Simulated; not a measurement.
# Bands by layer and vacuum level of monolayer CuTe

How far below the vacuum do the levels of monolayer CuTe lie, and where along the normal do they sit?

Calculated with an electronic-structure code; DFT, PBEsol, plane-wave PAW, default files, scalar-relativistic, in the first sound run; inputs show where later runs differ.

## 1. The starting structure

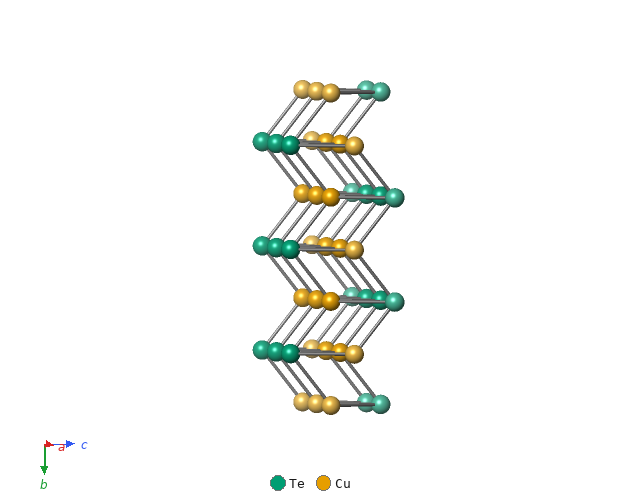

The cell as given, from the side, with the c axis across the page (tellurium teal, copper orange). 2×2×1 cells are drawn. Some periodic images of atoms are drawn too.

The cell holds 4 atoms: 2 Te and 2 Cu. Cell: a = 3.155 Å, b = 4.092 Å, c = 18.877 Å, α = 90.0°, β = 90.0°, γ = 90.0°. It derives from CuTe. How the cell was made: sheets cut from a layered crystal; 1 sheet. Regions: L1, 1 atom (1 Te); L2, 1 atom (1 Cu); L3, 1 atom (1 Cu); rest, 1 atom (1 Te). Vacuum lies along c.

Coordinates:

```cif
data_structure
_symmetry_space_group_name_H-M 'P 1'
_symmetry_Int_Tables_number 1
_cell_length_a 3.1550
_cell_length_b 4.0920
_cell_length_c 18.8773
_cell_angle_alpha 90.000
_cell_angle_beta 90.000
_cell_angle_gamma 90.000
_cell_volume 243.71
loop_
_atom_site_label
_atom_site_type_symbol
_atom_site_fract_x
_atom_site_fract_y
_atom_site_fract_z
_atom_site_occupancy
Te1 Te 0.50000 0.50000 0.60270 1
Cu2 Cu 0.50000 0.00000 0.51743 1
Cu3 Cu 0.00000 0.50000 0.48257 1
Te4 Te 0.00000 0.00000 0.39730 1
```

## 2. Relaxation

Levels and vacuum steps follow bond lengths, so the atoms are relaxed first. A dispersion term is on.

Contents of input.yaml:

```yaml
crystal:
  lattice:
    - [3.155, 0.0, 0.0]
    - [0.0, 4.092, 0.0]
    - [0.0, 0.0, 18.8772744]
  atoms:
    - { symbol: Te, position: [0.5, 0.5, 0.602696881] }
    - { symbol: Cu, position: [0.5, 0.0, 0.517429359] }
    - { symbol: Cu, position: [0.0, 0.5, 0.482570641] }
    - { symbol: Te, position: [0.0, 0.0, 0.397303119] }
kpoints:
  mp_grid: { grid: [8, 6, 1] }
scf:
  occupations: { method: fermi_dirac, width: 0.02 }
  n_extra_bands: 8
hamiltonian:
  xc: pbesol
  pseudopotentials: { kind: paw }
  dispersion: d3bj
output:
  forces: true
  write_potential: true
  volumetric_format: []
relax:
  f_tol: 0.03
  max_steps: 45
  cell: { fix: [c, alpha, beta] }
```

Launch:

```bash
> dft run input.yaml --threads 4 --pin off --max-ram 12288MiB --backend cpu --events-out ev --progress --plain --runs-dir out
```

Numbers of over 12 decimals in the logs are rounded to 6 here.

Log:

```text
scf.n_extra_bands = 8 over 35 filled bands (N_el = 70.0): the run solves 43 bands
Engine: dft, x86_64-unknown-linux-gnu
Pseudopotentials: kind: paw
Pseudopotential: Te, paw, valence charge 16, recommended cutoff 420 eV (normal), Te.paw
Pseudopotential: Cu, paw, valence charge 19, recommended cutoff 420 eV (normal), Cu.paw
Functional definition: PBEsol
  exchange = pbesol_x
  correlation = pbesol_c
Crystal: 4 atoms, lattice volume = 243.711 Å³
Basis set: ecut = 420 eV, 4777 PW (Γ), exchange–correlation on 48×60×256 points (8 copies of the dense FFT grid, shifted against one another)
Bands: 43, of which v1, the nominal top of the filled ones, is band 35 counted from 1 (34 counted from 0)
Symmetry: 8 space group operations
Space group: Pmmn (ITA 59), of the structure as read, at distance tolerance 6.2e-5 Å
k-points: 20 of 48
Non-local potential: Te, projectors of the file, l = 0: 2, l = 1: 2, l = 2: 2, l = 3: 2
Non-local potential: Cu, projectors of the file, l = 0: 3, l = 1: 2, l = 2: 3, l = 3: 1
PAW form: soft (Blöchl's): semilocal exchange-correlation on the pseudo side does not see the compensation charge
PAW frozen core: Te, regenerated for the run's functional, and the local potential with it (the file was generated under x = pbe(κ = 0.804, μ = 0.219515), c = pbe(β = 0.066725))
PAW frozen core: Cu, regenerated for the run's functional, and the local potential with it (the file was generated under x = pbe(κ = 0.804, μ = 0.219515), c = pbe(β = 0.066725))
PAW one-centre angular grid: Te, 590 points (default); XC on 64 Gauss nodes
PAW one-centre angular grid: Cu, 590 points (default); XC on 64 Gauss nodes
Initial density: superposition of atomic densities (neutral atoms: chi_scale 0, normalization atom), corrected by the library's trained network
Initial wavefunctions: pseudopotential atomic-orbital guess
Functional: x = pbesol(κ = 0.804, μ = 0.123457), c = pbesol(β = 0.046)
SCF iter   1: F=—  HF=-26981.866584 eV  |F-HF|=—  |Δ(HF+E_count)|=         —  Δρ=6.53e-3  dr2=1.04e-1  ethr=1.77e-3  ⟨swp⟩=9.9  Hψ=4122  notcnv=0  defer=3
preconditioner: auto → LDOS  [insulator: Δε(μ)=0.093 eV  Ē_g=8.181 eV  σ=0.020 eV  W_gap=0.71  n_scr=40 (ndim 8)  ℏωp=13.9 eV  f_vac=0.623  D(μ)=1.78/eV (n_scr^D=6)  ε∞_Penn≈3.9  β→1.0]
SCF iter   2: F=—  HF=-26981.864856 eV  |F-HF|=—  |Δ(HF+E_count)|=   1.73e-3  Δρ=6.02e-3  dr2=5.63e-2  ethr=1.49e-4  ⟨swp⟩=3.4  Hψ=1856  notcnv=0  defer=70
SCF iter   3: F=—  HF=-26981.851021 eV  |F-HF|=—  |Δ(HF+E_count)|=   1.38e-2  Δρ=1.12e-3  dr2=2.87e-3  ethr=8.05e-5  ⟨swp⟩=2.6  Hψ=1441  notcnv=0  defer=70
SCF iter   4: F=—  HF=-26981.851148 eV  |F-HF|=—  |Δ(HF+E_count)|=   1.27e-4  Δρ=4.45e-4  dr2=1.37e-3  ethr=4.10e-6  ⟨swp⟩=2.5  Hψ=1432  notcnv=0  defer=70
SCF iter   5: F=—  HF=-26981.851141 eV  |F-HF|=—  |Δ(HF+E_count)|=   6.19e-6  Δρ=3.13e-4  dr2=3.50e-4  ethr=1.96e-6  ⟨swp⟩=2.8  Hψ=1327  notcnv=0  defer=70
SCF iter   6: F=—  HF=-26981.851157 eV  |F-HF|=—  |Δ(HF+E_count)|=   1.62e-5  Δρ=7.33e-5  dr2=3.70e-5  ethr=5.00e-7  ⟨swp⟩=2.0  Hψ=940  notcnv=0  defer=70
SCF iter   7: F=—  HF=-26981.851167 eV  |F-HF|=—  |Δ(HF+E_count)|=   9.04e-6  Δρ=1.64e-5  dr2=1.54e-6  ethr=5.28e-8  ⟨swp⟩=2.1  Hψ=1119  notcnv=0  defer=70
SCF iter   8: F=-26981.851167 eV  HF=-26981.851167 eV  |F-HF|=6.29e-8  |Δ(HF+E_count)|=   7.11e-7  Δρ=6.44e-6  dr2=7.00e-8  ethr=1.43e-10  ⟨swp⟩=8.9  Hψ=6252  notcnv=0
SCF 1 converged in 8 iterations: F = -26981.851167 eV  dr2 = 7.00e-8
  greatest PAW one-centre occupation: 1.000 electrons in one spin orbital (limit 2), on the Cu atom at site 2 (counted from 0), in its partial waves of l = 0
relax step   1: F+E_penalty+E_count = -26981.85116730 eV  Δ(F+E_penalty+E_count) = +0.000e0 eV  max|allowed force component| = 4.042e-1 eV/Å  Δτ_max = 0.0000 Å  P = -1.732 GPa  Ω = 243.711 Å³  fix = [c, alpha, beta]  reactions: c -1.102 GPa  (8 SCF iters, dr2 threshold 1.00e-7 eV, accepted)
Crystal: 4 atoms, lattice volume = 229.594 Å³
Basis set: ecut = 420 eV, 4517 PW (Γ), exchange–correlation on 48×60×256 points (8 copies of the dense FFT grid, shifted against one another)
Initial density: handed on by an earlier stage of this run
Initial wavefunctions: those handed on with the density
iter 1 solved again at ethr=1.53e-4 eV; its pass at ethr=3.10e-3 eV (dr2=1.07e-1 eV) is discarded
SCF iter   1: F=—  HF=-26981.968506 eV  |F-HF|=—  |Δ(HF+E_count)|=         —  Δρ=8.45e-3  dr2=1.10e-1  ethr=1.53e-4  ⟨swp⟩=3.0  Hψ=4504  notcnv=0
preconditioner: auto → LDOS  [insulator: Δε(μ)=0.062 eV  Ē_g=8.574 eV  σ=0.020 eV  W_gap=0.62  n_scr=40 (ndim 8)  ℏωp=14.3 eV  f_vac=0.622  D(μ)=1.90/eV (n_scr^D=6)  ε∞_Penn≈3.8  β→1.0]
SCF iter   2: F=—  HF=-26981.993131 eV  |F-HF|=—  |Δ(HF+E_count)|=   2.46e-2  Δρ=9.76e-3  dr2=1.52e-1  ethr=1.53e-4  ⟨swp⟩=3.8  Hψ=2035  notcnv=0  defer=7
SCF iter   3: F=—  HF=-26981.952043 eV  |F-HF|=—  |Δ(HF+E_count)|=   4.11e-2  Δρ=2.57e-3  dr2=1.71e-2  ethr=1.53e-4  ⟨swp⟩=2.5  Hψ=1381  notcnv=0  defer=61
SCF iter   4: F=—  HF=-26981.947956 eV  |F-HF|=—  |Δ(HF+E_count)|=   4.09e-3  Δρ=6.01e-4  dr2=6.00e-4  ethr=2.45e-5  ⟨swp⟩=3.0  Hψ=1283  notcnv=0  defer=61
SCF iter   5: F=—  HF=-26981.948246 eV  |F-HF|=—  |Δ(HF+E_count)|=   2.90e-4  Δρ=1.86e-4  dr2=1.38e-4  ethr=8.57e-7  ⟨swp⟩=2.5  Hψ=1245  notcnv=0  defer=61
SCF iter   6: F=—  HF=-26981.948247 eV  |F-HF|=—  |Δ(HF+E_count)|=   3.23e-7  Δρ=2.87e-5  dr2=1.34e-6  ethr=1.97e-7  ⟨swp⟩=2.0  Hψ=1061  notcnv=0  defer=61
SCF iter   7: F=—  HF=-26981.948250 eV  |F-HF|=—  |Δ(HF+E_count)|=   3.33e-6  Δρ=2.09e-5  dr2=7.61e-7  ethr=5.71e-10  ⟨swp⟩=11.2  Hψ=6548  notcnv=0
SCF iter   8: F=-26981.948250 eV  HF=-26981.948250 eV  |F-HF|=4.13e-8  |Δ(HF+E_count)|=   2.26e-8  Δρ=3.62e-6  dr2=2.25e-8  ethr=5.71e-10  ⟨swp⟩=8.6  Hψ=6064  notcnv=0
SCF 2 converged in 8 iterations: F = -26981.948250 eV  dr2 = 2.25e-8
relax step   2: F+E_penalty+E_count = -26981.94824985 eV  Δ(F+E_penalty+E_count) = -9.708e-2 eV  max|allowed force component| = 3.059e-1 eV/Å  Δτ_max = 0.0316 Å  P = +0.348 GPa  Ω = 229.594 Å³  energy of the carried Pulay correction = +1.696e-3 eV  fix = [c, alpha, beta]  reactions: c +0.763 GPa  (8 SCF iters, dr2 threshold 4.00e-7 eV, accepted)
Crystal: 4 atoms, lattice volume = 227.860 Å³
Basis set: ecut = 420 eV, 4473 PW (Γ), exchange–correlation on 48×60×256 points (8 copies of the dense FFT grid, shifted against one another)
iter 1 solved again at ethr=4.99e-6 eV; its pass at ethr=3.10e-3 eV (dr2=3.49e-3 eV) is discarded
SCF iter   1: F=—  HF=-26981.979018 eV  |F-HF|=—  |Δ(HF+E_count)|=         —  Δρ=1.56e-3  dr2=3.73e-3  ethr=4.99e-6  ⟨swp⟩=3.6  Hψ=4961  notcnv=0
preconditioner: auto → LDOS  [insulator: Δε(μ)=0.131 eV  Ē_g=8.602 eV  σ=0.020 eV  W_gap=0.75  n_scr=40 (ndim 8)  ℏωp=14.3 eV  f_vac=0.619  D(μ)=1.60/eV (n_scr^D=6)  ε∞_Penn≈3.8  β→1.0]
SCF iter   2: F=—  HF=-26981.978548 eV  |F-HF|=—  |Δ(HF+E_count)|=   4.70e-4  Δρ=1.16e-3  dr2=3.41e-3  ethr=4.99e-6  ⟨swp⟩=3.0  Hψ=1823  notcnv=0  defer=1
SCF iter   3: F=—  HF=-26981.977775 eV  |F-HF|=—  |Δ(HF+E_count)|=   7.72e-4  Δρ=8.38e-4  dr2=1.03e-3  ethr=4.87e-6  ⟨swp⟩=2.7  Hψ=1662  notcnv=0  defer=1
SCF iter   4: F=—  HF=-26981.977494 eV  |F-HF|=—  |Δ(HF+E_count)|=   2.81e-4  Δρ=1.46e-4  dr2=3.99e-5  ethr=1.47e-6  ⟨swp⟩=2.0  Hψ=1252  notcnv=0  defer=1
SCF iter   5: F=—  HF=-26981.977458 eV  |F-HF|=—  |Δ(HF+E_count)|=   3.56e-5  Δρ=3.46e-5  dr2=2.56e-6  ethr=5.70e-8  ⟨swp⟩=2.0  Hψ=1514  notcnv=0  defer=2
SCF iter   6: F=-26981.977460 eV  HF=-26981.977459 eV  |F-HF|=6.47e-7  |Δ(HF+E_count)|=   5.26e-7  Δρ=6.69e-6  dr2=8.16e-8  ethr=5.71e-10  ⟨swp⟩=8.6  Hψ=7030  notcnv=0
SCF 3 converged in 6 iterations: F = -26981.977460 eV  dr2 = 8.16e-8
relax step   3: F+E_penalty+E_count = -26981.97745962 eV  Δ(F+E_penalty+E_count) = -2.921e-2 eV  max|allowed force component| = 7.760e-2 eV/Å  Δτ_max = 0.0353 Å  P = +0.021 GPa  Ω = 227.860 Å³  energy of the carried Pulay correction = +1.911e-3 eV  fix = [c, alpha, beta]  reactions: c +0.169 GPa  (6 SCF iters, dr2 threshold 4.00e-7 eV, accepted)
[...]
relax step   4: F+E_penalty+E_count = -26981.98022271 eV  Δ(F+E_penalty+E_count) = -2.763e-3 eV  max|allowed force component| = 3.063e-2 eV/Å  Δτ_max = 0.0155 Å  P = +0.021 GPa  Ω = 226.142 Å³  energy of the carried Pulay correction = +2.126e-3 eV  fix = [c, alpha, beta]  reactions: c -0.011 GPa  (6 SCF iters, dr2 threshold 3.76e-7 eV, accepted)
[...]
relax step   5: F+E_penalty+E_count = -26981.98040801 eV  Δ(F+E_penalty+E_count) = -1.853e-4 eV  max|allowed force component| = 7.508e-3 eV/Å  Δτ_max = 0.0045 Å  P = -0.002 GPa  Ω = 226.379 Å³  energy of the carried Pulay correction = +2.097e-3 eV  fix = [c, alpha, beta]  reactions: c -0.025 GPa  (6 SCF iters, dr2 threshold 5.87e-8 eV, accepted)
Basis set: ecut = 420 eV, 4441 PW (Γ), exchange–correlation on 48×54×256 points (8 copies of the dense FFT grid, shifted against one another)
Initial wavefunctions: pseudopotential atomic-orbital guess (no wavefunctions were taken with the density)
iter 1 solved again at ethr=4.18e-6 eV; its pass at ethr=3.10e-3 eV (dr2=2.93e-3 eV) is discarded
SCF iter   1: F=—  HF=-26981.978167 eV  |F-HF|=—  |Δ(HF+E_count)|=         —  Δρ=7.87e-5  dr2=2.13e-6  ethr=4.18e-6  ⟨swp⟩=3.5  Hψ=6202  notcnv=0
eigensolver tolerance schedule: the retry pair's looser diagonalisation over-reported the residual by 1375.69 of it (diagonalisation noise at an unbounded share of the residual, at the tolerance the schedule requests for it); recorded, not acted on — ethr = c·dr2/N_el stays at c = 1.0e-1
preconditioner: auto → LDOS  [insulator: Δε(μ)=0.135 eV  Ē_g=8.598 eV  σ=0.020 eV  W_gap=0.76  n_scr=40 (ndim 8)  ℏωp=14.4 eV  f_vac=0.617  D(μ)=1.63/eV (n_scr^D=6)  ε∞_Penn≈3.8  β→1.0]
SCF iter   2: F=—  HF=-26981.978082 eV  |F-HF|=—  |Δ(HF+E_count)|=   8.53e-5  Δρ=2.19e-4  dr2=7.22e-5  ethr=3.04e-9  ⟨swp⟩=3.3  Hψ=2074  notcnv=0
SCF iter   3: F=—  HF=-26981.978065 eV  |F-HF|=—  |Δ(HF+E_count)|=   1.66e-5  Δρ=4.03e-5  dr2=6.66e-6  ethr=3.04e-9  ⟨swp⟩=3.0  Hψ=1890  notcnv=0
SCF iter   4: F=—  HF=-26981.978067 eV  |F-HF|=—  |Δ(HF+E_count)|=   1.94e-6  Δρ=7.24e-5  dr2=7.59e-6  ethr=3.04e-9  ⟨swp⟩=3.0  Hψ=1794  notcnv=0  defer=1
SCF iter   5: F=—  HF=-26981.978066 eV  |F-HF|=—  |Δ(HF+E_count)|=   1.23e-6  Δρ=1.14e-5  dr2=3.14e-7  ethr=3.04e-9  ⟨swp⟩=2.0  Hψ=1514  notcnv=0  defer=1
SCF iter   6: F=—  HF=-26981.978067 eV  |F-HF|=—  |Δ(HF+E_count)|=   5.87e-7  Δρ=1.40e-6  dr2=2.67e-9  ethr=4.49e-10  ⟨swp⟩=2.1  Hψ=1188  notcnv=0  defer=1
SCF iter   7: F=—  HF=-26981.978067 eV  |F-HF|=—  |Δ(HF+E_count)|=   1.22e-7  Δρ=3.93e-7  dr2=2.24e-10  ethr=3.82e-12  ⟨swp⟩=2.6  Hψ=1492  notcnv=0  defer=1
SCF iter   8: F=-26981.978067 eV  HF=-26981.978067 eV  |F-HF|=7.28e-12  |Δ(HF+E_count)|=   1.18e-8  Δρ=1.14e-7  dr2=2.62e-11  ethr=1.00e-12  ⟨swp⟩=11.7  Hψ=5317  notcnv=0
SCF 6 converged in 8 iterations: F = -26981.978067 eV  dr2 = 2.62e-11
relax step   6: F+E_penalty+E_count = -26981.97806684 eV  Δ(F+E_penalty+E_count) = +2.341e-3 eV  max|allowed force component| = 7.164e-3 eV/Å  Δτ_max = 0.0000 Å  P = +0.002 GPa  Ω = 226.379 Å³  fix = [c, alpha, beta]  reactions: c -0.021 GPa  stress off target by 1.64e-2 GPa on what of the cell is left free  SCF on the basis re-selected at this cell (its energy is not comparable with the rows above)  (8 SCF iters)
basis re-selected at this cell: Δ(F+E_penalty+E_count) = +2.341e-3 eV, ΔP = +0.003 GPa vs the last step (what re-selecting the basis moved, of the pressure what is left beyond the Pulay correction that the steps carried, after the strain that the cell walked since its last selection, with what the two solves' SCF thresholds leave and, on support functions, any second-order correction that the steps lacked; it is no measure of the basis error at this ecutwfc). The dense FFT grid was sized anew with the basis: this SCF ran on 24×27×128 points, the steps before it on 24×30×128, so part of this shift can come from that change (see relax.cell in the input reference). [rest of the remark cut]
SCF converged after 8 iterations
Free energy (F): -26981.978067 eV
Harris-Foulkes:  -26981.978067 eV  (|F-HF|=7.28e-12)
Internal energy: -26981.975974 eV  (E = F + TS)
E sigma→0 (E₀):  -26981.977020 eV
Entropy (-TS):   -0.002093 eV (-0.523 meV/atom)
Fermi energy:    1.745177 eV
--- Per-component energies (eV) ---
  E_band       = -2049.545192
  E_kinetic    = 965.052424
  E_local      = -75869.501914  (includes V_loc(G=0)·N_el)
  E_nonlocal   = 176.597941
  E_hartree    = 37395.624627
  E_xc         = -425.137088
  E_vxc        = -439.521475  (∫ρ·V_xc dr)
  E_paw        = -12429.820137  (= ΣΔE_a)
  E_vpaw       = -1673.420632  (= ΣTr[D̂ρ^β])
  E_aug_tail   = 0.000135  (compensation charges beyond the density's cutoff)
  E_ewald      = 23205.304459
  E_disp       = -1.258455  (pairwise vdW)
  E_core_change = 1.162035  (= ΣΔE_core)
  E_smearing   = -0.002093  (= −TS)
  E_closure    = 0.000000  (closes the sum)
  Σ components = -26981.978067   (vs F -26981.978067, Δ=0.00e0)
--- Forces (eV/Å), atoms counted from 1 ---
  atom   1  Te     0.00000000    -0.00000000    -0.00196117
  atom   2  Cu     0.00000000    -0.00000000    -0.00716406
  atom   3  Cu    -0.00000000     0.00000000     0.00716406
  atom   4  Te    -0.00000000     0.00000000     0.00196117
  max |Σ_I F_I| component: 1.30e-18 eV/Å
--- Stress (GPa, compression-positive) ---
        0.016424       0.000000      -0.000000
        0.000000       0.009508       0.000000
       -0.000000       0.000000      -0.021409
  P = ⅓ Tr σ = 0.0015 GPa (0.015 kbar)
--- Band table (eV; the first three rows and the last of 20) ---
  k-point 0: bands = [... 31 lower, -0.2614, -0.0438, 1.8567, 3.7146, 3.9495, 4.7260, 5.0462, 5.6971, ... 4 higher]
  k-point 1: bands = [... 31 lower, -0.1776, -0.1643, 0.7704, 4.1826, 4.3144, 4.7437, 5.1006, 6.1088, ... 4 higher]
  k-point 2: bands = [... 31 lower, -0.4538, -0.4135, -0.0606, 3.7200, 4.6636, 4.6860, 5.1847, 6.3199, ... 4 higher]
  k-point 19: bands = [... 31 lower, -0.5189, -0.1380, -0.1380, 0.1614, 0.1614, 4.5777, 4.5777, 4.9335, ... 4 higher]
--- Relaxed structure (5 steps of the walk, 5 accepted, 1 SCFs on fresh bases) ---
  F+E_penalty+E_count = -26981.97806684 eV   max|allowed force component| = 7.164e-3 eV/Å   (the final SCF, on the basis selected at the relaxed cell)
  cell:  # Å, volume = 226.3793 Å³
    - [3.088254, 0.0, 0.0]
    - [0.0, 3.883153, 0.0]
    - [0.0, 0.0, 18.8772744]
  atoms:
    - { symbol: Te, position: [0.5, 0.500000, 0.603683] }
    - { symbol: Cu, position: [0.5, 0.0, 0.515060] }
    - { symbol: Cu, position: [0.0, 0.500000, 0.484940] }
    - { symbol: Te, position: [0.0, 0.0, 0.396317] }
```

Wall time 11 s (4 threads of Intel Xeon Gold 6455B (Sapphire Rapids), shared host); peak memory 0.77 GiB; 40 s of CPU time.

Relaxation path:

```
step  energy less that of the first step (eV)  largest force component (eV/Å)  pressure (GPa)  volume (Å³)
   1                                   0.0000                          0.4042           -1.73       243.71
   2                                  -0.0971                          0.3059            0.35       229.59
   3                                  -0.1263                          0.0776            0.02       227.86
   4                                  -0.1291                          0.0306            0.02       226.14
   5                                  -0.1292                          0.0075            0.00       226.38
  6*                                  -0.1269                          0.0072            0.00       226.38
```

Relaxation steps marked * repeat the geometry before them on a plane-wave basis chosen anew for their cell, so energy and pressure can jump there.

The run keeps the 8 symmetry operations that it works with, so distortions that break them were not tested.

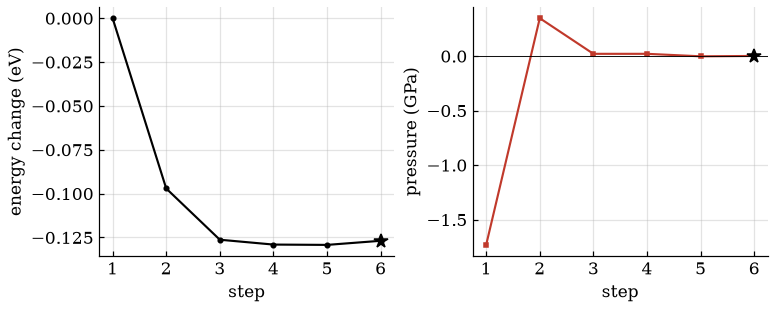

Energy and pressure along the relaxation. Stars mark steps on a basis chosen anew.

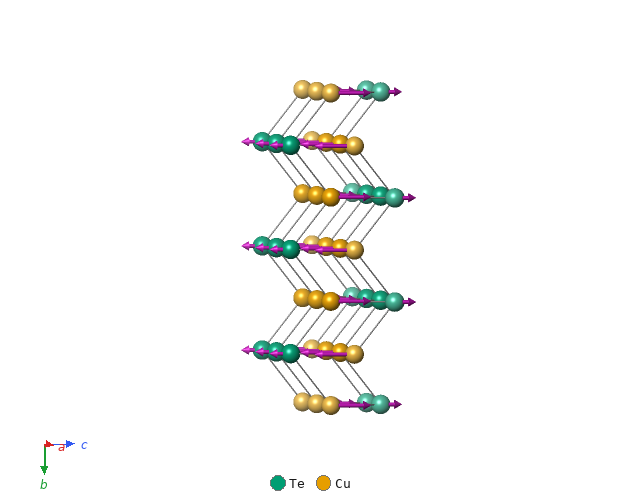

Displacements in the relaxation, exaggerated, measured against the changing cell; the longest in the cell stands for 0.04 Å. 2×2×1 cells are drawn. Some periodic images of atoms are drawn too.

```
cell as run  before  after  change
      a (Å)   3.155  3.088  -2.1 %
      b (Å)   4.092  3.883  -5.1 %
```

The atoms that moved most (Å, along periodic axes as changes of fractional coordinates times the final cell, across vacuum about the mean position):

```
atom     dx     dy      dz  length
 Cu2  0.000  0.000  -0.045   0.045
 Cu3  0.000  0.000   0.045   0.045
 Te1  0.000  0.000   0.019   0.019
 Te4  0.000  0.000  -0.019   0.019
```

Final coordinates:

```xyz
4
Lattice="3.0883 0.0000 0.0000 0.0000 3.8832 0.0000 0.0000 0.0000 18.8773" Properties=species:S:1:pos:R:3
Te    1.5441    1.9416   11.3959
Cu    1.5441    0.0000    9.7229
Cu    0.0000    1.9416    9.1543
Te    0.0000    0.0000    7.4814
```

This step gave:

```yaml
free_energy: -26981.9781 eV
energy_at_zero_smearing: -26981.9770 eV
smearing_term_ts: 0.002093 eV
fermi_energy: 1.745 eV
symmetry_operations: 8
pressure: 0.001508 GPa
work_function_upper_face: 4.347 eV
work_function_lower_face: 4.347 eV
```

The relaxation ends with a largest force component of 0.0072 eV/Å.

[end of part 1 of 3]

[Logs are printed without paths, hosts, clocks, repeated set-up lines and the standing remarks that a program may print on its own settings, such as how far it seeks lower states.]

[Hosts, paths, dates, database ids (printed as entryN), source tags and the programs' standing remarks are cut or masked in the printed files.]

[Maps of the electrostatic potential energy from the program leave out the sawtooth potential of an applied field or a dipole correction, so their vacuum need not be flat; work functions include it.]
